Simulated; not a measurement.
# Relaxation around Y on the Al site in Al₂O₃

Y on the Al site in Al₂O₃, a crystal with space group R3̄c: neutral, in a supercell of 80 atoms. The atoms were relaxed with PBE.

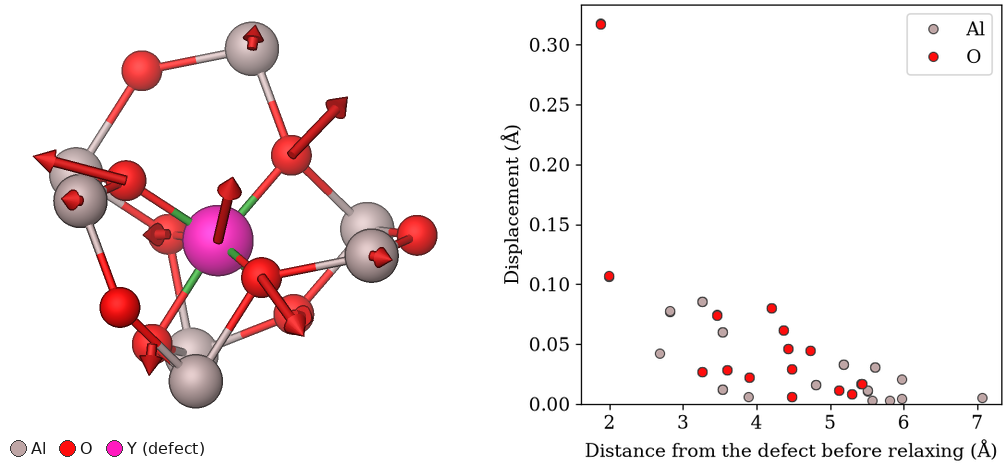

Left: the surroundings of the defect before relaxing, with arrows 5 times as long as the displacements. Right: how far each other atom moves.

The nearest neighbours of the Y atom are six O. Their distance from it grows from 1.93 to 2.18 Å on average. Y itself leaves the site's centre by 0.30 Å. The largest displacement of another atom is 0.32 Å; beyond 4.8 Å, half the shortest distance between a defect and its periodic image, no atom moves by more than 0.04 Å.

Cost of the run (relaxation of atoms, PBE, YAl31O48, 80 atoms, k-mesh 1×1×1, cutoff 420 eV): 27 s of wall time on 4 threads of Arm Neoverse V1, shared host.
